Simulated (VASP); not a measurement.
# Which axis? Three views of RhGe

RhGe (space group Pnma, No. 62); a = 5.622 Å, b = 3.407 Å and c = 6.342 Å. This is the relaxed structure, by r²SCAN in VASP.

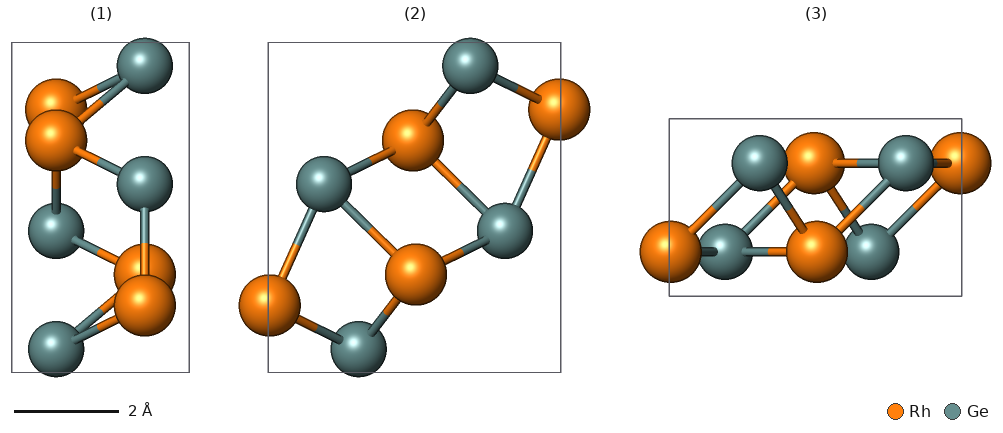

**Panel (1) looks down which axis?** Down a: its outline is spanned by b and c (3.41 by 6.34 Å), which the scale bar confirms.

**Panel (2) looks down which axis?** Down b: its outline is spanned by a and c (5.62 by 6.34 Å), which the scale bar confirms.

**Panel (3) looks down which axis?** Down c: its outline is spanned by a and b (5.62 by 3.41 Å), which the scale bar confirms.

The run (VASP, cell relaxation, r2SCAN, GeRh, 8 atoms, k-mesh 4×6×3, cutoff 520 eV) took 12 min on 8 MPI ranks of AMD EPYC 9R45 (Zen 5), shared host.
